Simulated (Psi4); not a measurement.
# CH6Si (methylsilane): revPBE/def2-TZVP

What is the energy change on altering one bond length of CH6Si (methylsilane) at revPBE/def2-TZVP? The job is set up through a Python script.

The calculation is run with Psi4 1.11.

4 further runs of the same task are left out: 4 that didn't finish.

**The experiment to reproduce.**

NIST CCCBDB quotes, for the gas: dipole moment 0.74 D.

The runs below are set against these values where they give the same quantity.

## (1) The molecule

CH6Si has 8 atoms, charge 0, and is taken as a singlet. SMILES: `C[SiH3]`. Geometry: relaxed at PBE0-D4/def2-TZVP.

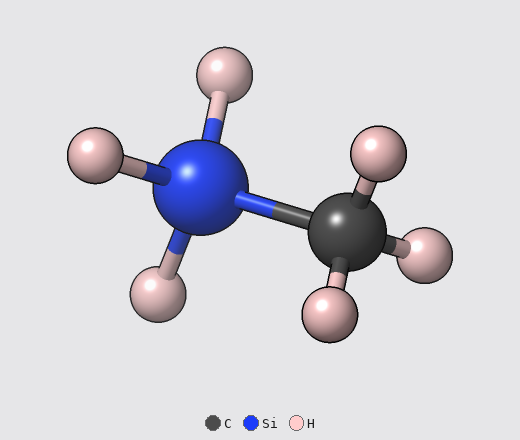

Viewed from a chosen angle; carbon dark grey, silicon blue, hydrogen pink.

## (2) The energy at revPBE/def2-TZVP

job.py

```python
import psi4

psi4.set_memory('2200 MB')
psi4.set_num_threads(1)
psi4.core.set_output_file('psi4.out', False)

mol = psi4.geometry("""
0 1
C     -0.181500     0.239740    -0.940300
Si     0.162420    -0.214550     0.841500
H     -1.240470     0.112510    -1.175580
H      0.395470    -0.391420    -1.619800
H      0.086600     1.280720    -1.133860
H     -0.624960     0.646220     1.765390
H      1.605560    -0.040010     1.159870
H     -0.203110    -1.633210     1.102780
units angstrom
symmetry c1
""")

options = {'puream': True, 'e_convergence': 1e-09, 'd_convergence': 1e-08, 'scf_type': 'pk', 'dft_radial_points': 99, 'dft_spherical_points': 590}
psi4.set_options(options)

result, w = psi4.energy("revpbe/def2-TZVP", molecule=mol, return_wfn=True)
psi4.oeprop(w, "WIBERG_LOWDIN_INDICES", "LOWDIN_CHARGES", "QUADRUPOLE", title="REVPBE")
print('E =', round(result, 9))
for k, v in sorted(psi4.core.scalar_variables().items()):
    print(f'{k:45s} {v:18.10f}')
```

The run is started by

```
$ python job.py
```

psi4.out:

```text
[...]
  Running in c1 symmetry.
[...]
  Nuclear repulsion =   62.848655984179004
[...]
  Multiplicity = 1
[...]
  Nalpha       = 13
  Nbeta        = 13
[...]
    Number of basis functions: 104
[...]
   @RKS iter   1:  -330.78109721298836   -1.44544e-01   8.45188e-03 ADIIS/DIIS
[...]
   @RKS iter  10:  -331.15400589302482   -9.34506e-11   5.40420e-09 DIIS
[...]
    Orbital Energies [Eh]
    ---------------------
    Doubly Occupied:
       1A    -65.402151     2A     -9.883045     3A     -5.040994
       4A     -3.445441     5A     -3.445441     6A     -3.444870
       7A     -0.637930     8A     -0.465025     9A     -0.369172
      10A     -0.369171    11A     -0.293277    12A     -0.293277
      13A     -0.289126
[...]
  @RKS Final Energy:  -331.15400589302482
   => Energetics <=
    Nuclear Repulsion Energy =             62.8486559841790040
    One-Electron Energy =                -580.8523929936790182
    Two-Electron Energy =                 215.3528872911806502
    DFT Exchange-Correlation Energy =     -28.5031561747054525
    Empirical Dispersion Energy =           0.0000000000000000
    VV10 Nonlocal Energy =                  0.0000000000000000
    Total Energy =                       -331.1540058930248165
[...]
 Multipole Moments:
 ------------------------------------------------------------------------------------
     Multipole            Electronic (a.u.)      Nuclear  (a.u.)        Total (a.u.)
 ------------------------------------------------------------------------------------
 L = 1.  Multiply by 2.5417464519 to convert [e a0] to [Debye]
 Dipole X            :          0.2087499           -0.2712066           -0.0624568
 Dipole Y            :         -0.2757973            0.3582950            0.0824978
 Dipole Z            :          1.0817319           -1.4052898           -0.3235579
 Magnitude           :                                                    0.3397005
 L = 2.  Multiply by 1.3450342976 to convert [e a0^2] to [Debye ang]
 Quadrupole XX       :        -35.7772710           18.6564250          -17.1208460
 Quadrupole XY       :          3.5649856           -3.5573690            0.0076166
[...]
```

On the terminal:

```text
E = -331.154005893
CURRENT ENERGY                                   -331.1540058930
CURRENT REFERENCE ENERGY                         -331.1540058930
DD SOLVATION ENERGY                                 0.0000000000
DFT FUNCTIONAL TOTAL ENERGY                      -331.1540058930
DFT TOTAL ENERGY                                 -331.1540058930
DFT VV10 ENERGY                                     0.0000000000
DFT XC ENERGY                                     -28.5031561747
GRID ELECTRONS ALPHA                               13.0000001138
GRID ELECTRONS BETA                                13.0000001138
GRID ELECTRONS TOTAL                               26.0000002275
NUCLEAR REPULSION ENERGY                           62.8486559842
ONE-ELECTRON ENERGY                              -580.8523929937
PCM POLARIZATION ENERGY                             0.0000000000
PE ENERGY                                           0.0000000000
SCF ITERATION ENERGY                             -331.1540058930
SCF ITERATIONS                                     10.0000000000
SCF TOTAL ENERGY                                 -331.1540058930
TWO-ELECTRON ENERGY                               215.3528872912
XC GRID RADIAL POINTS                              99.0000000000
XC GRID SPHERICAL POINTS                          590.0000000000
XC GRID TOTAL POINTS                           445454.0000000000
```

Run time: 14 s. Hardware: 1 thread of Intel Xeon 6975P-C (Granite Rapids), shared host; peak memory 1.1 GiB.

## (3) The distorted shape at the same level

ch6si.py

```python
import psi4

psi4.set_memory(2200000000)
psi4.set_num_threads(1)
psi4.set_output_file('run.log', False)

geom = psi4.geometry("""
0 1
C
Si 1 3.3672
H 1 1.092228 2 110.80189
H 1 1.092235 3 108.10966 2 121.59509
H 1 1.092237 3 108.10933 4 116.80952
H 2 1.488108 1 110.7078 3 -59.98094
H 2 1.488112 6 108.20723 1 121.48456
H 2 1.488111 6 108.20759 7 117.03026
units angstrom
symmetry c1
no_reorient
no_com
""")

psi4.set_options({
    'basis': 'def2-TZVP',
    'reference': 'rks',
    'puream': True,
    'e_convergence': 1e-09,
    'd_convergence': 1e-08,
    'scf_type': 'pk',
    'dft_radial_points': 99,
    'dft_spherical_points': 590,
})

result, w = psi4.energy('revpbe', return_wfn=True)
psi4.oeprop(w, 'MAYER_INDICES', 'DIPOLE', 'MULLIKEN_CHARGES', title='REVPBE')
print(f'total energy {result:.8f} hartree = {result * 27.211386:.5f} eV')
```

The run is started by

```
$ python ch6si.py
```

run.log:

```text
[...]
  Running in c1 symmetry.
[...]
  Nuclear repulsion =   47.463555806133925
[...]
  Multiplicity = 1
[...]
  Nalpha       = 13
  Nbeta        = 13
[...]
    Number of basis functions: 104
[...]
   @RKS iter   1:  -330.39838182757495   -1.48143e-01   9.60237e-03 DIIS/ADIIS
[...]
   @RKS iter  15:  -331.02348846203085   -3.46745e-12   1.21080e-09 DIIS
[...]
    Orbital Energies [Eh]
    ---------------------
    Doubly Occupied:
       1A    -65.446703     2A     -9.909560     3A     -5.080854
       4A     -3.488030     5A     -3.484038     6A     -3.484038
       7A     -0.605178     8A     -0.486044     9A     -0.345865
      10A     -0.345863    11A     -0.320128    12A     -0.320127
      13A     -0.207337
[...]
  @RKS Final Energy:  -331.02348846203085
   => Energetics <=
    Nuclear Repulsion Energy =             47.4635558061339253
    One-Electron Energy =                -549.6472451209949668
    Two-Electron Energy =                 199.4840796745272087
    DFT Exchange-Correlation Energy =     -28.3238788216970327
    Empirical Dispersion Energy =           0.0000000000000000
    VV10 Nonlocal Energy =                  0.0000000000000000
    Total Energy =                       -331.0234884620308549
[...]
 Multipole Moments:
 ------------------------------------------------------------------------------------
     Multipole            Electronic (a.u.)      Nuclear  (a.u.)        Total (a.u.)
 ------------------------------------------------------------------------------------
 L = 1.  Multiply by 2.5417464519 to convert [e a0] to [Debye]
 Dipole X            :          0.0000049           -0.0000064           -0.0000015
 Dipole Y            :          0.0000369           -0.0000389           -0.0000020
 Dipole Z            :          3.0217485           -2.9257999            0.0959486
 Magnitude           :                                                    0.0959486
[...]
  Mulliken Charges: (a.u.)
   Center  Symbol    Alpha    Beta     Spin     Total
       1     C     3.24572  3.24572  0.00000 -0.49144
       2    SI     6.95619  6.95619  0.00000  0.08762
       3     H     0.43334  0.43334  0.00000  0.13332
       4     H     0.43334  0.43334  0.00000  0.13332
       5     H     0.43334  0.43334  0.00000  0.13332
       6     H     0.49936  0.49936  0.00000  0.00129
       7     H     0.49936  0.49936  0.00000  0.00129
       8     H     0.49936  0.49936  0.00000  0.00129
   Total alpha = 13.00000, Total beta = 13.00000, Total charge = -0.00000
[...]
```

On the terminal:

```text
total energy -331.02348846 hartree = -9007.60792 eV
```

It took 16 s on 1 thread of Intel Xeon 6975P-C (Granite Rapids), shared host; peak memory 0.99 GiB.

## (4) Results

Level: revPBE/def2-TZVP.

```
                                                          quantity          value
                                         first shape: total energy  -331.15401 Eh
                                        first shape: dipole moment         0.86 D
                                          first shape: HOMO energy       -7.87 eV
                                          first shape: LUMO energy       -0.01 eV
                                        first shape: HOMO–LUMO gap        7.85 eV
                                     distorted shape: total energy  -331.02349 Eh
                                    distorted shape: dipole moment         0.24 D
                                      distorted shape: HOMO energy       -5.64 eV
                                      distorted shape: LUMO energy       -3.73 eV
                                    distorted shape: HOMO–LUMO gap        1.91 eV
energy change with the C1–Si2 bond stretched from 1.871 to 3.367 Å       3.552 eV
```

In words: One bond (distorted shape) is far stretched, which a spin-restricted single reference describes badly; a broken-symmetry solution may lie lower. With the C1–Si2 bond stretched from 1.871 to 3.367 Å the energy rises by 3.55 eV (343 kJ/mol). The first shape isn't relaxed at this level, so the change isn't measured from a minimum. A restricted reference can't describe the breaking bond well at this length. Experiment gives 0.74 D for the dipole moment (NIST CCCBDB), so the computed value is 0.12 D (17 %) too high.
